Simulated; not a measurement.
# EuGa₂: which moments are parallel?

EuGa₂, hexagonal, space group P6/mmm (No. 191). Collinear spins, PBEsol+U. Arrows show the moments; their direction in space is only a way to draw them. Other atoms are drawn small. Thin lines mark a cell that repeats in the calculation.

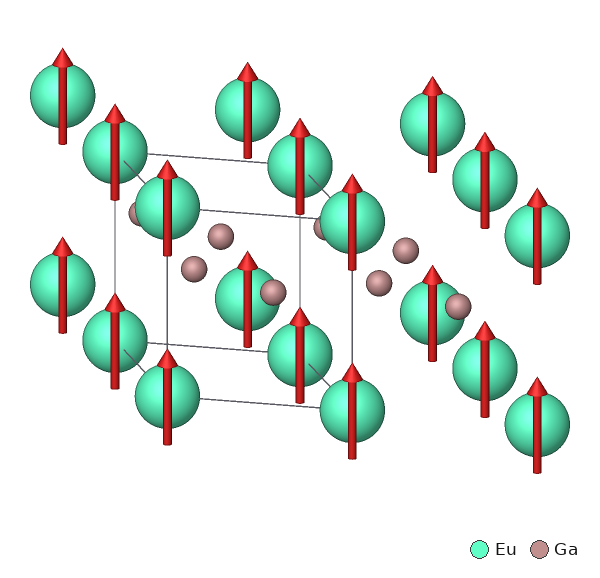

The Eu atoms carry 6.97 μB each, as the program attributes them to the atoms. The cell that ran holds one such atom, so the moments of all Eu atoms are parallel by construction. One run doesn't tell whether another order has a lower energy.

Cost of the run (SCF, PBEsol+U, spin-polarised, EuGa2, 3 atoms, k-mesh 10×10×10, cutoff 420 eV): 14 s of wall time on 4 threads of Arm Neoverse V1, shared host.
